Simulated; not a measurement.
## Geometry relaxation, with input and output: CH6AlNOS (part 1 of 2)

- system: CH6AlNOS
- method: RKS PBE0-D4/def2-TZVP

The geometry is a transition state displaced along its imaginary mode. The reaction was set up to form N2–H5 and to break Al1–N2 and S4–H5 (atoms counted from 1 in the order of the input); sticks are drawn by distance alone. Figures and captions count atoms from 1; the log counts them from 0 in places.

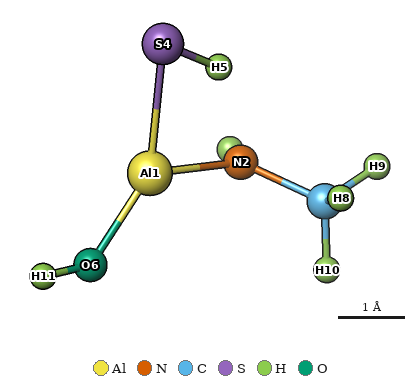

Fig. 1: The starting structure (ball-and-stick view, seen at a tilt; atoms are numbered from 1 in the order of the input). Sticks mark near contacts.

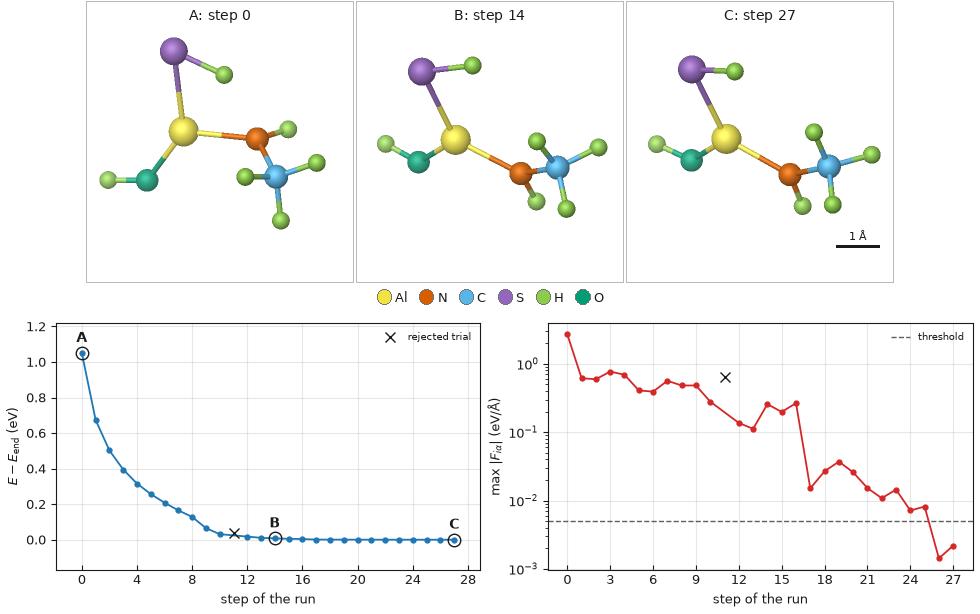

Fig. 2: Frames of the relaxation (ball-and-stick view, seen at a tilt) above the curves, on which the letters mark them (the first geometry is step 0 here and step 1 in the log).

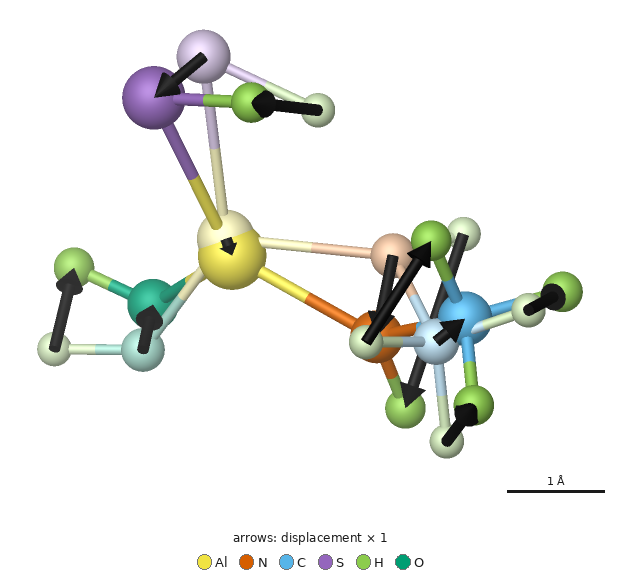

Fig. 3: Start (faint) and end (solid) with the displacements as black arrows, at true length (ball-and-stick view, seen at a tilt). The two geometries are laid on each other by the best rigid fit. The largest move after the best rigid fit is that of H7, 1.90 Å. By element the largest moves are H 1.90 Å, N 0.86 Å, S 0.70 Å, O 0.70 Å, C 0.38 Å, Al 0.19 Å. Among the contacts that change: Al1–S4 2.138 → 2.187 Å, Al1–N2 1.800 → 1.760 Å, S4–H5 1.308 → 1.344 Å, C3–H8 1.098 → 1.093 Å. Among the angles that change: Al1–S4–H5 63.5° → 93.6°, N2–Al1–S4 93.9° → 122.9°, S4–Al1–O6 142.0° → 120.0°. The energy falls by 1.050 eV in 27 geometry steps. The largest force component goes from 2.7 to 0.0022 eV/Å. The line search rejected the trial step at point 11 (counted from 0) and went back. (Atoms are counted from 1 in the order of the input.)

The input and output of the run follow.

**Input file**
```yaml
crystal:
  periodic: [false, false, false]
  atoms:
    - {symbol: Al, position_ang: [-0.059601, -0.361467, 1.226070]}
    - {symbol: N, position_ang: [-0.599519, 0.255946, -0.375925]}
    - {symbol: C, position_ang: [0.245671, 0.263919, -1.544927]}
    - {symbol: S, position_ang: [0.192283, 1.592448, 2.057401]}
    - {symbol: H, position_ang: [-0.225766, 1.535205, 0.819354]}
    - {symbol: O, position_ang: [0.124667, -1.997465, 1.596713]}
    - {symbol: H, position_ang: [-1.581460, 0.275104, -0.603297]}
    - {symbol: H, position_ang: [1.278297, 0.509572, -1.262679]}
    - {symbol: H, position_ang: [-0.065831, 1.028431, -2.266088]}
    - {symbol: H, position_ang: [0.261402, -0.704980, -2.051886]}
    - {symbol: H, position_ang: [0.429856, -2.396714, 2.405362]}
basis:
  gaussian: {orbitals: def2-TZVP}
hamiltonian: {xc: pbe0, dispersion: d4}
relax: {f_tol: 0.005, max_steps: 200}
```

Launched with:
```bash
dft run in.yaml --threads 8 --pin off --events-out ev --progress --plain --max-ram 19148MiB
```

**What the program printed**
```
Functional definition: PBE0
  name "PBE0"
  cite "Adamo & Barone, J. Chem. Phys. 110, 6158 (1999) doi:10.1063/1.478522"
  cite "Perdew, Burke & Ernzerhof, Phys. Rev. Lett. 77, 3865 (1996) doi:10.1103/PhysRevLett.77.3865"
  parent pbe
  parameter a = 0.25
  parameter kappa = 0.804
  parameter beta = 0.06672455060314922
  exchange = (1 - a)*pbe_x(kappa = kappa, mu = beta*pi^2/3) + a*exact_x
  correlation = pbe_c(beta = beta)
1300 factors; their error is unknown
mean field evaluation 1: about -22084.2115 eV, gradient 8.3e1 eV
mean field evaluation 2: about -22059.6616 eV, gradient 1.3e2 eV
mean field evaluation 4: about -22097.0029 eV, gradient 7.1e0 eV
mean field evaluation 8: about -22097.1103 eV, gradient 1.6e-1 eV
mean field evaluation 16: about -22097.1467 eV, gradient 2.3e-4 eV
mean field -22097.14667037 eV, -812.0551621522 hartree, gradient 2.7e-5 eV, S^2 0.000000; 0 other end points of the search recorded, 0 dependent functions left out
the calculation of the forces begins
reference -22097.14670344 eV, -812.0551633674 hartree; 28, 28 occupied and 175, 175 virtual orbitals, 1300 factors
relax step   1: F+E_penalty+E_count = -22097.34906215 eV  Δ(F+E_penalty+E_count) = +0.000e0 eV  max|allowed force component| = 2.697e0 eV/Å  Δτ_max = 0.0000 Å  (29 SCF iters, accepted)
these checks for a lower state are left out or cut short: starts, cluster_reference, orbital_swaps, neighbouring_geometries, increment
1300 factors; their error is unknown
mean field -22097.52667853 eV, -812.0691271943 hartree, gradient 1.5e-5 eV, S^2 0.000000; 0 other end points of the search recorded, 0 dependent functions left out
[... from here on the field's lines of each further geometry are left out, up to the last ...]
relax step   2: F+E_penalty+E_count = -22097.72570051 eV  Δ(F+E_penalty+E_count) = -3.766e-1 eV  max|allowed force component| = 6.148e-1 eV/Å  Δτ_max = 0.1950 Å  (31 SCF iters, accepted)
relax step   3: F+E_penalty+E_count = -22097.89705142 eV  Δ(F+E_penalty+E_count) = -1.714e-1 eV  max|allowed force component| = 5.961e-1 eV/Å  Δτ_max = 0.1999 Å  (36 SCF iters, accepted)
relax step   4: F+E_penalty+E_count = -22098.00431170 eV  Δ(F+E_penalty+E_count) = -1.073e-1 eV  max|allowed force component| = 7.710e-1 eV/Å  Δτ_max = 0.1950 Å  (32 SCF iters, accepted)
relax step   5: F+E_penalty+E_count = -22098.08334124 eV  Δ(F+E_penalty+E_count) = -7.903e-2 eV  max|allowed force component| = 6.925e-1 eV/Å  Δτ_max = 0.1954 Å  (30 SCF iters, accepted)
relax step   6: F+E_penalty+E_count = -22098.14247945 eV  Δ(F+E_penalty+E_count) = -5.914e-2 eV  max|allowed force component| = 4.088e-1 eV/Å  Δτ_max = 0.2000 Å  (30 SCF iters, accepted)
relax step   7: F+E_penalty+E_count = -22098.19149776 eV  Δ(F+E_penalty+E_count) = -4.902e-2 eV  max|allowed force component| = 3.920e-1 eV/Å  Δτ_max = 0.1949 Å  (29 SCF iters, accepted)
relax step   8: F+E_penalty+E_count = -22098.23405980 eV  Δ(F+E_penalty+E_count) = -4.256e-2 eV  max|allowed force component| = 5.652e-1 eV/Å  Δτ_max = 0.1983 Å  (29 SCF iters, accepted)
relax step   9: F+E_penalty+E_count = -22098.27105732 eV  Δ(F+E_penalty+E_count) = -3.700e-2 eV  max|allowed force component| = 4.823e-1 eV/Å  Δτ_max = 0.1951 Å  (29 SCF iters, accepted)
relax step  10: F+E_penalty+E_count = -22098.33406355 eV  Δ(F+E_penalty+E_count) = -6.301e-2 eV  max|allowed force component| = 4.825e-1 eV/Å  Δτ_max = 0.2000 Å  (36 SCF iters, accepted)
relax step  11: F+E_penalty+E_count = -22098.36795156 eV  Δ(F+E_penalty+E_count) = -3.389e-2 eV  max|allowed force component| = 2.800e-1 eV/Å  Δτ_max = 0.2000 Å  (29 SCF iters, accepted)
relax step  12: F+E_penalty+E_count = -22098.36084133 eV  Δ(F+E_penalty+E_count) = +7.110e-3 eV  max|allowed force component| = 6.437e-1 eV/Å  Δτ_max = 0.1558 Å  (29 SCF iters, rejected (line search))
relax step  13: F+E_penalty+E_count = -22098.38182287 eV  Δ(F+E_penalty+E_count) = -1.387e-2 eV  max|allowed force component| = 1.365e-1 eV/Å  Δτ_max = 0.0761 Å  (31 SCF iters, accepted)
relax step  14: F+E_penalty+E_count = -22098.38872440 eV  Δ(F+E_penalty+E_count) = -6.902e-3 eV  max|allowed force component| = 1.122e-1 eV/Å  Δτ_max = 0.0974 Å  (31 SCF iters, accepted)
relax step  15: F+E_penalty+E_count = -22098.39202828 eV  Δ(F+E_penalty+E_count) = -3.304e-3 eV  max|allowed force component| = 2.571e-1 eV/Å  Δτ_max = 0.1468 Å  (30 SCF iters, accepted)
relax step  16: F+E_penalty+E_count = -22098.39401471 eV  Δ(F+E_penalty+E_count) = -1.986e-3 eV  max|allowed force component| = 1.980e-1 eV/Å  Δτ_max = 0.0866 Å  (30 SCF iters, accepted)
relax step  17: F+E_penalty+E_count = -22098.39556366 eV  Δ(F+E_penalty+E_count) = -1.549e-3 eV  max|allowed force component| = 2.662e-1 eV/Å  Δτ_max = 0.0891 Å  (31 SCF iters, accepted)
relax step  18: F+E_penalty+E_count = -22098.39855128 eV  Δ(F+E_penalty+E_count) = -2.988e-3 eV  max|allowed force component| = 1.506e-2 eV/Å  Δτ_max = 0.0384 Å  (31 SCF iters, accepted)
relax step  19: F+E_penalty+E_count = -22098.39879474 eV  Δ(F+E_penalty+E_count) = -2.435e-4 eV  max|allowed force component| = 2.681e-2 eV/Å  Δτ_max = 0.0329 Å  (31 SCF iters, accepted)
relax step  20: F+E_penalty+E_count = -22098.39892916 eV  Δ(F+E_penalty+E_count) = -1.344e-4 eV  max|allowed force component| = 3.709e-2 eV/Å  Δτ_max = 0.0333 Å  (31 SCF iters, accepted)
relax step  21: F+E_penalty+E_count = -22098.39904520 eV  Δ(F+E_penalty+E_count) = -1.160e-4 eV  max|allowed force component| = 2.587e-2 eV/Å  Δτ_max = 0.0226 Å  (31 SCF iters, accepted)
relax step  22: F+E_penalty+E_count = -22098.39916341 eV  Δ(F+E_penalty+E_count) = -1.182e-4 eV  max|allowed force component| = 1.521e-2 eV/Å  Δτ_max = 0.0159 Å  (31 SCF iters, accepted)
relax step  23: F+E_penalty+E_count = -22098.39923920 eV  Δ(F+E_penalty+E_count) = -7.580e-5 eV  max|allowed force component| = 1.082e-2 eV/Å  Δτ_max = 0.0248 Å  (31 SCF iters, accepted)
relax step  24: F+E_penalty+E_count = -22098.39927526 eV  Δ(F+E_penalty+E_count) = -3.606e-5 eV  max|allowed force component| = 1.443e-2 eV/Å  Δτ_max = 0.0375 Å  (30 SCF iters, accepted)
relax step  25: F+E_penalty+E_count = -22098.39929158 eV  Δ(F+E_penalty+E_count) = -1.632e-5 eV  max|allowed force component| = 7.149e-3 eV/Å  Δτ_max = 0.0019 Å  (34 SCF iters, accepted)
relax step  26: F+E_penalty+E_count = -22098.39930461 eV  Δ(F+E_penalty+E_count) = -1.302e-5 eV  max|allowed force component| = 8.159e-3 eV/Å  Δτ_max = 0.0031 Å  (33 SCF iters, accepted)
relax step  27: F+E_penalty+E_count = -22098.39930957 eV  Δ(F+E_penalty+E_count) = -4.968e-6 eV  max|allowed force component| = 1.424e-3 eV/Å  Δτ_max = 0.0019 Å  (33 SCF iters, accepted)
the calculation of the forces begins
reference -22098.20262078 eV, -812.0939676141 hartree; 28, 28 occupied and 175, 175 virtual orbitals, 1300 factors
relax step  28: F+E_penalty+E_count = -22098.39931016 eV  Δ(F+E_penalty+E_count) = -5.840e-7 eV  max|allowed force component| = 2.186e-3 eV/Å  Δτ_max = 0.0060 Å  (32 SCF iters, accepted)
1300 factors; their error is unknown
mean field evaluation 224: about -22098.1634 eV, gradient 1.4e-1 eV
mean field -22098.20258722 eV, -812.0939663807 hartree, gradient 2.4e-5 eV, S^2 0.000000; 1 other end points of the search recorded, 0 dependent functions left out
the calculation of the forces begins
reference -22098.20262078 eV, -812.0939676141 hartree; 28, 28 occupied and 175, 175 virtual orbitals, 1300 factors
Total energy: -22098.39934372 eV, -812.1011970487 hartree
Atom 0 at    -0.055243    -0.475948     1.089825 Å, force     0.001172     0.000234    -0.000621 eV/Å
Atom 1 at    -0.321910    -0.478816    -0.649406 Å, force    -0.000293    -0.000458     0.000295 eV/Å
Atom 2 at    -0.008954     0.517068    -1.648144 Å, force     0.000232     0.001166    -0.001248 eV/Å
Atom 3 at     0.880834     1.194292     2.146009 Å, force     0.000374     0.001935    -0.001654 eV/Å
Atom 4 at     1.041224     1.921136     1.027111 Å, force    -0.000619    -0.002071     0.002186 eV/Å
Atom 5 at    -0.557762    -1.843837     1.949298 Å, force    -0.000760    -0.000643     0.000905 eV/Å
Atom 6 at    -0.763017    -1.293426    -1.050251 Å, force     0.000362     0.000292     0.000115 eV/Å
Atom 7 at     0.467482     1.384081    -1.183591 Å, force    -0.000757    -0.001359    -0.000516 eV/Å
Atom 8 at    -0.902571     0.886084    -2.165490 Å, force     0.001276    -0.000269     0.000465 eV/Å
Atom 9 at     0.687146     0.142875    -2.408271 Å, force    -0.001089     0.000653     0.000832 eV/Å
Atom 10 at    -0.467231    -1.953510     2.893008 Å, force     0.000102     0.000520    -0.000758 eV/Å
Dipole moment:    -0.031970     0.004556    -0.212562 e Å
```

**Trajectory as extended XYZ (Å, eV, eV/Å), 19 of the 28 frames kept, from step=1 to step=28**
```
11
Properties=species:S:1:pos:R:3:forces:R:3 step=1 energy=-22097.34906
Al   -0.0596   -0.3615    1.2261   -0.0480  -0.3045  -0.0687
N    -0.5995    0.2559   -0.3759   -0.3374  -0.5327  -0.4156
C     0.2457    0.2639   -1.5449    0.0462  -0.0850  -0.2157
S     0.1923    1.5924    2.0574    0.9166   0.0462   2.6968
H    -0.2258    1.5352    0.8194   -0.6057   0.9207  -1.7129
O     0.1247   -1.9975    1.5967   -0.0252   0.1841  -0.0493
H    -1.5815    0.2751   -0.6033   -0.0443  -0.1060  -0.1593
H     1.2783    0.5096   -1.2627   -0.0746  -0.0463  -0.0019
H    -0.0658    1.0284   -2.2661   -0.0083  -0.0576   0.0268
H     0.2614   -0.7050   -2.0519    0.1294  -0.0312  -0.2359
H     0.4299   -2.3967    2.4054    0.0514   0.0124   0.1357
11
Properties=species:S:1:pos:R:3:forces:R:3 step=3 energy=-22097.89705
Al   -0.0479   -0.3366    1.1470   -0.1424  -0.5961   0.0564
N    -0.6140    0.1378   -0.4807    0.2986  -0.1626   0.0572
C     0.2369    0.2567   -1.6525   -0.0844  -0.0495   0.0473
S     0.3423    1.4324    2.3094   -0.0828   0.0717  -0.2903
H    -0.1998    1.7940    1.1026    0.2016   0.4760   0.4746
O     0.0302   -1.9459    1.6881    0.0787   0.1788  -0.1261
H    -1.5774    0.0166   -0.7295   -0.2618  -0.1206  -0.1289
H     1.2531    0.5222   -1.3475    0.0286   0.0314  -0.0212
H    -0.1131    1.0515   -2.3193    0.0297   0.0052  -0.0164
H     0.3094   -0.6695   -2.2386   -0.0042   0.0332  -0.0055
H     0.3802   -2.2592    2.5211   -0.0616   0.1325  -0.0472
11
Properties=species:S:1:pos:R:3:forces:R:3 step=4 energy=-22098.00431
Al   -0.0768   -0.3654    1.1361   -0.0616  -0.2209  -0.1313
N    -0.6218    0.0959   -0.4951   -0.2165  -0.1813  -0.1399
C     0.2364    0.2508   -1.6581   -0.1052  -0.0830   0.0417
S     0.3637    1.3945    2.3092   -0.2308   0.3873  -0.4700
H    -0.1746    1.9731    1.1755    0.3788  -0.1028   0.7710
O     0.0428   -1.9667    1.6803    0.0418   0.1096  -0.0078
H    -1.5898   -0.0435   -0.7600    0.2147  -0.0583  -0.0137
H     1.2495    0.5221   -1.3475    0.0083   0.0167   0.0181
H    -0.1160    1.0522   -2.3163    0.0043   0.0112   0.0047
H     0.3186   -0.6650   -2.2587    0.0219   0.0354  -0.0228
H     0.3681   -2.2480    2.5347   -0.0557   0.0863  -0.0499
```

Time and hardware: the PBE0-D4/def2-TZVP run behind this (11 atoms in its input) took 56 s (wall time) on 8 threads of Arm Neoverse V1. The host was shared with other jobs. The program was a development build.
